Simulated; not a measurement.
# AlAsF₃H₃: a spread of methods and bases

How do the results and run time of AlAsF₃H₃ respond when the settings are drawn wide?

Method: the settings change from run to run; program: unnamed code, Gaussian basis.

**1. The geometry**

The geometry comes from an earlier relaxation with PBE0-D4 in a triple-zeta def2 set; it is a stationary point, not always the lowest conformer.

8 atoms, charge 0, spin multiplicity 1.

Atoms are counted from 1 here; the program's logs count them from 0.

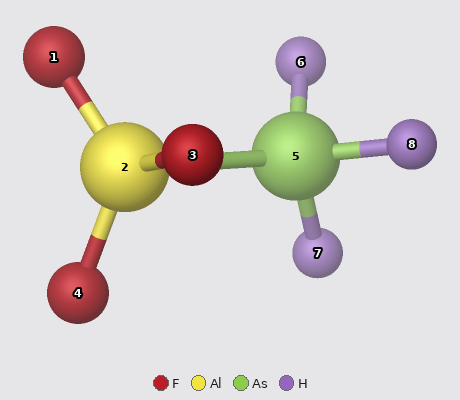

The geometry (fluorine red, aluminium yellow, arsenic green, hydrogen purple); atoms are numbered from 1 in the order of the file.

Coordinates:

```csv
atom,x (Å),y (Å),z (Å)
F1,-0.0348,-1.7113,1.6505
Al2,0.7471,-1.2530,0.2718
F3,2.2647,-0.6243,0.4259
F4,0.3958,-2.0727,-1.1163
As5,-0.5498,0.9428,-0.2190
H6,-1.6300,1.3740,0.7327
H7,-1.3185,1.0549,-1.5055
H8,0.2175,2.2327,-0.2960
```

**2. r2SCANh/aug-pcseg-2**

This run has unrestricted orbitals, D4 dispersion.

Contents of in.yaml:

```yaml
crystal:
  periodic: [false, false, false]
  atoms:
    - {symbol: F, position_ang: [-0.034805, -1.711313, 1.650505]}
    - {symbol: Al, position_ang: [0.747099, -1.253005, 0.271825]}
    - {symbol: F, position_ang: [2.264727, -0.624316, 0.425902]}
    - {symbol: F, position_ang: [0.395843, -2.072731, -1.116257]}
    - {symbol: As, position_ang: [-0.549809, 0.942787, -0.219018]}
    - {symbol: H, position_ang: [-1.630005, 1.374028, 0.732703]}
    - {symbol: H, position_ang: [-1.318482, 1.054882, -1.505532]}
    - {symbol: H, position_ang: [0.217531, 2.232668, -0.296029]}
basis:
  gaussian: {orbitals: aug-pcseg-2}
magnetization: {spin_polarized: true, initial_magnetization: 0}
hamiltonian: {xc: {name: r2SCANh}, dispersion: d4}
```

Launch:

```bash
dft run in.yaml --threads 4 --pin off --events-out ev --progress --plain --max-ram 10444MiB
```

The program printed:

```text
Functional definition: r2SCANh
  name "r2SCANh"
  cite "Bursch, Neugebauer, Ehlert & Grimme, J. Chem. Phys. 156, 134105 (2022) doi:10.1063/5.0086040"
  cite "Furness, Kaplan, Ning, Perdew & Sun, J. Phys. Chem. Lett. 11, 8208 (2020) doi:10.1021/acs.jpclett.0c02405"
  cite "Furness, Kaplan, Ning, Perdew & Sun, J. Phys. Chem. Lett. 11, 9248 (2020) doi:10.1021/acs.jpclett.0c03077"
  parent r2scan
  parameter a = 0.1
  parameter k0 = 0.174
  parameter k1 = 0.065
  parameter a1 = 4.9479
  exchange = (1 - a)*r2scan_x(k0 = k0, k1 = k1, a1 = a1) + a*exact_x
  correlation = r2scan_c
1530 factors; their error is unknown
mean field evaluation 1: about -75638.0656 eV, gradient 4.7e1 eV
mean field evaluation 2: about -75624.6686 eV, gradient 8.4e1 eV
mean field evaluation 4: about -75644.3207 eV, gradient 1.0e0 eV
mean field evaluation 8: about -75644.4354 eV, gradient 1.9e-2 eV
mean field evaluation 16: about -75644.4354 eV, gradient 2.0e-5 eV
mean field -75644.43536400 eV, -2779.8817259873 hartree, gradient 2.0e-5 eV, S^2 0.000000; 0 other end points of the search recorded, 0 dependent functions left out
reference -75644.43539237 eV, -2779.8817270298 hartree; 38, 38 occupied and 278, 278 virtual orbitals, 1530 factors
Total energy: -75644.47653661 eV, -2779.8832390525 hartree
```

Wall time 19 s (4 threads of Arm Neoverse V1, shared host); peak memory 1.5 GiB.

⟨S²⟩ 0.000.

**3. PBE0-DH/def2-SVPD**

Set apart from the defaults: atoms shaken by 0.15 Å, the search for lower states set to light.

Contents of in.yaml:

```yaml
crystal:
  periodic: [false, false, false]
  atoms:
    - {symbol: F, position_ang: [0.021714, -1.555829, 1.738237]}
    - {symbol: Al, position_ang: [0.795167, -1.418876, 0.101532]}
    - {symbol: F, position_ang: [2.268952, -0.839319, 0.378154]}
    - {symbol: F, position_ang: [0.413574, -1.789407, -1.352820]}
    - {symbol: As, position_ang: [-0.313242, 0.906275, -0.350104]}
    - {symbol: H, position_ang: [-1.826015, 1.563750, 0.637813]}
    - {symbol: H, position_ang: [-1.246722, 0.984974, -1.305045]}
    - {symbol: H, position_ang: [0.288254, 2.258450, -0.088697]}
basis:
  gaussian: {orbitals: def2-SVPD}
hamiltonian: {xc: {name: PBE0-DH}}
scf: {lower_state_search: light}
```

The command is unchanged.

The program printed:

```text
Functional definition: PBE0-DH
  name "PBE0-DH"
  cite "Brémond & Adamo, J. Chem. Phys. 135, 024106 (2011) doi:10.1063/1.3604569"
  cite "Perdew, Burke & Ernzerhof, Phys. Rev. Lett. 77, 3865 (1996) doi:10.1103/PhysRevLett.77.3865"
  parameter a = 1/2
  parameter c = 1/8
  exchange = (1 - a)*pbe_x + a*exact_x
  correlation = (1 - c)*pbe_c + c*(mp2_os + mp2_ss)
1476 factors; integrals over basis functions are off by at most 9.2e-4 eV
mean field evaluation 1: about -75594.6145 eV, gradient 5.7e1 eV
mean field evaluation 2: about -75594.6830 eV, gradient 5.7e1 eV
mean field evaluation 4: about -75599.8981 eV, gradient 3.1e0 eV
mean field evaluation 8: about -75599.9305 eV, gradient 3.2e-1 eV
mean field evaluation 16: about -75599.9307 eV, gradient 1.7e-4 eV
mean field -75599.93073667 eV, -2778.2462110991 hartree, gradient 8.2e-6 eV, S^2 0.000000; 0 other end points of the search recorded, 0 dependent functions left out
17 core orbitals not correlated: weight in the atoms' cores, before any rotation towards them, 1.000 or more for the frozen orbitals, at most 0.000 for the correlated occupied ones
reference -75599.93076276 eV, -2778.2462120580 hartree; 21, 21 occupied and 117, 117 virtual orbitals, 1476 factors
second order -30.48028653 eV of doubles, -0.00000000 eV of singles
Total energy: -75603.74079858 eV, -2778.3862282917 hartree
```

It took 3.6 s on 4 threads of Arm Neoverse V1, shared host; peak memory 0.4 GiB.

**4. CAM-B3LYP/STO-3G**

Set apart from the defaults: multiplicity 3, density fitting with cc-pVTZ-jkfit.

Contents of in.yaml:

```yaml
crystal:
  periodic: [false, false, false]
  atoms:
    - {symbol: F, position_ang: [-0.034805, -1.711313, 1.650505]}
    - {symbol: Al, position_ang: [0.747099, -1.253005, 0.271825]}
    - {symbol: F, position_ang: [2.264727, -0.624316, 0.425902]}
    - {symbol: F, position_ang: [0.395843, -2.072731, -1.116257]}
    - {symbol: As, position_ang: [-0.549809, 0.942787, -0.219018]}
    - {symbol: H, position_ang: [-1.630005, 1.374028, 0.732703]}
    - {symbol: H, position_ang: [-1.318482, 1.054882, -1.505532]}
    - {symbol: H, position_ang: [0.217531, 2.232668, -0.296029]}
basis:
  gaussian: {orbitals: STO-3G, fitting: {mean_field: cc-pVTZ-jkfit}}
magnetization: {spin_polarized: true, initial_magnetization: 2}
hamiltonian: {xc: {name: CAM-B3LYP}}
output: {forces: true}
```

Same command.

The program printed:

```text
Functional definition: CAM-B3LYP
  name "CAM-B3LYP"
  cite "Yanai, Tew & Handy, Chem. Phys. Lett. 393, 51 (2004) doi:10.1016/j.cplett.2004.06.011"
  cite "Iikura, Tsuneda, Yanai & Hirao, J. Chem. Phys. 115, 3540 (2001) doi:10.1063/1.1383587"
  cite "Becke, Phys. Rev. A 38, 3098 (1988) doi:10.1103/PhysRevA.38.3098"
  cite "Lee, Yang & Parr, Phys. Rev. B 37, 785 (1988) doi:10.1103/PhysRevB.37.785"
  cite "Vosko, Wilk & Nusair, Can. J. Phys. 58, 1200 (1980) doi:10.1139/p80-159"
  parameter alpha = 0.19
  parameter beta = 0.46
  parameter omega = 0.33/bohr
  parameter ac = 0.81
  # Exact exchange under (alpha + beta erf(omega r))/r, Becke's under what is left of 1/r.
  exchange = (1 - alpha - beta)*b88_x + beta*b88_x_sr(omega) + alpha*exact_x + beta*exact_x_lr(omega)
  correlation = (1 - ac)*vwn5_c + ac*lyp_c
655 factors; integrals over basis functions are off by at most 1.7e-2 eV
655 factors; integrals over basis functions are off by at most 3.2e-7 eV
mean field evaluation 1: about -74735.2305 eV, gradient 2.2e1 eV
mean field evaluation 2: about -74732.2910 eV, gradient 3.4e1 eV
mean field evaluation 4: about -74740.5432 eV, gradient 1.7e1 eV
mean field evaluation 8: about -74743.5595 eV, gradient 6.7e-1 eV
mean field evaluation 16: about -74743.5870 eV, gradient 7.7e-3 eV
mean field evaluation 32: about -74743.5874 eV, gradient 1.3e-2 eV
mean field evaluation 64: about -74743.5873 eV, gradient 1.9e-2 eV
mean field -74743.58732115 eV, -2746.7761710293 hartree, gradient 1.9e-9 eV, S^2 2.010745; 6 other end points of the search recorded, 0 dependent functions left out
the calculation of the forces begins
reference -74743.58740196 eV, -2746.7761739987 hartree; 39, 37 occupied and 6, 8 virtual orbitals, 655 factors
Total energy: -74743.58740196 eV, -2746.7761739987 hartree
Atom 0 at    -0.034805    -1.711313     1.650505 Å, force     0.135602    -0.086888    -0.109482 eV/Å
Atom 1 at     0.747099    -1.253005     0.271825 Å, force    -0.738939     1.288641    -0.262439 eV/Å
Atom 2 at     2.264727    -0.624316     0.425902 Å, force    -0.183975    -0.059498     0.012195 eV/Å
Atom 3 at     0.395843    -2.072731    -1.116257 Å, force     0.005149     0.069612     0.179473 eV/Å
Atom 4 at    -0.549809     0.942787    -0.219018 Å, force     7.657073    -3.408076    -4.432883 eV/Å
Atom 5 at    -1.630005     1.374028     0.732703 Å, force    -4.365616     2.759969     2.204860 eV/Å
Atom 6 at    -1.318482     1.054882    -1.505532 Å, force    -2.328949    -0.682382     0.423682 eV/Å
Atom 7 at     0.217531     2.232668    -0.296029 Å, force    -0.180345     0.118622     1.984593 eV/Å
Dipole moment:     0.186128    -0.161516    -0.043306 e Å
```

Wall time 10 s (4 threads of Arm Neoverse V1, shared host); peak memory 0.3 GiB.

Largest force 9.481 eV/Å, dipole 1.20 D, ⟨S²⟩ 2.011.

**5. BLYP/cc-pVTZ-DK**

Set apart from the defaults: density fitting with cc-pVTZ-jkfit, D4 dispersion.

Edit in.yaml of step 4 so:

```diff
@@ -12,5 +12,3 @@
 basis:
-  gaussian: {orbitals: STO-3G, fitting: {mean_field: cc-pVTZ-jkfit}}
-magnetization: {spin_polarized: true, initial_magnetization: 2}
-hamiltonian: {xc: {name: CAM-B3LYP}}
-output: {forces: true}
+  gaussian: {orbitals: cc-pVTZ-DK, fitting: {mean_field: cc-pVTZ-jkfit}}
+hamiltonian: {xc: {name: BLYP}, dispersion: d4}
```

Same command.

The program printed:

```text
Functional definition: BLYP
  name "BLYP"
  cite "Becke, Phys. Rev. A 38, 3098 (1988) doi:10.1103/PhysRevA.38.3098"
  cite "Lee, Yang & Parr, Phys. Rev. B 37, 785 (1988) doi:10.1103/PhysRevB.37.785"
  parameter beta = 0.0042
  parameter a = 0.04918
  parameter b = 0.132
  parameter c = 0.2533
  parameter d = 0.349
  exchange = b88_x(beta = beta)
  correlation = lyp_c(a = a, b = b, c = c, d = d)
655 factors; integrals over basis functions are off by at most 8.4e-1 eV
mean field evaluation 1: about -76338.8456 eV, gradient 7.6e1 eV
mean field evaluation 2: about -76300.0109 eV, gradient 1.8e2 eV
mean field evaluation 4: about -76346.5269 eV, gradient 2.4e0 eV
mean field evaluation 8: about -76346.5417 eV, gradient 6.4e-2 eV
mean field -76346.54174379 eV, -2805.6836595397 hartree, gradient 6.8e-5 eV, S^2 0.000000; 0 other end points of the search recorded, 0 dependent functions left out
reference -76346.54214069 eV, -2805.6836741256 hartree; 38, 38 occupied and 171, 171 virtual orbitals, 655 factors
Total energy: -76346.88550960 eV, -2805.6962927001 hartree
Relativity: scalar
```

Wall time 1.4 s (4 threads of Arm Neoverse V1, shared host).

**6. B3LYP5/pcseg-2**

This run has unrestricted orbitals, high accuracy.

Edit in.yaml of step 5 so:

```diff
@@ -12,3 +12,5 @@
 basis:
-  gaussian: {orbitals: cc-pVTZ-DK, fitting: {mean_field: cc-pVTZ-jkfit}}
-hamiltonian: {xc: {name: BLYP}, dispersion: d4}
+  gaussian: {orbitals: pcseg-2}
+magnetization: {spin_polarized: true, initial_magnetization: 0}
+hamiltonian: {xc: {name: B3LYP5}}
+accuracy: high
```

Same command.

The program printed:

```text
Functional definition: B3LYP5
  name "B3LYP5"
  cite "Stephens, Devlin, Chabalowski & Frisch, J. Phys. Chem. 98, 11623 (1994) doi:10.1021/j100096a001"
  cite "Becke, Phys. Rev. A 38, 3098 (1988) doi:10.1103/PhysRevA.38.3098"
  cite "Lee, Yang & Parr, Phys. Rev. B 37, 785 (1988) doi:10.1103/PhysRevB.37.785"
  cite "Vosko, Wilk & Nusair, Can. J. Phys. 58, 1200 (1980) doi:10.1139/p80-159"
  parameter a0 = 0.2
  parameter ax = 0.72
  parameter ac = 0.81
  exchange = (1 - a0 - ax)*slater_x + ax*b88_x + a0*exact_x
  correlation = (1 - ac)*vwn5_c + ac*lyp_c
3610 factors; integrals over basis functions are off by at most 6.9e-8 eV
mean field evaluation 1: about -75636.7930 eV, gradient 4.9e1 eV
mean field evaluation 2: about -75621.9371 eV, gradient 8.8e1 eV
mean field evaluation 4: about -75643.4164 eV, gradient 7.3e-1 eV
mean field evaluation 8: about -75643.5287 eV, gradient 8.7e-2 eV
mean field evaluation 16: about -75643.5287 eV, gradient 5.3e-6 eV
mean field -75643.52869935 eV, -2779.8484066760 hartree, gradient 2.2e-8 eV, S^2 0.000000; 0 other end points of the search recorded, 0 dependent functions left out
reference -75643.52874818 eV, -2779.8484084704 hartree; 38, 38 occupied and 171, 171 virtual orbitals, 3610 factors
Total energy: -75643.52874818 eV, -2779.8484084704 hartree
```

Run time: 15 s. Hardware: 4 threads of Arm Neoverse V1, shared host; peak memory 1.5 GiB.

⟨S²⟩ 0.000.

[end of part 1 of 2]
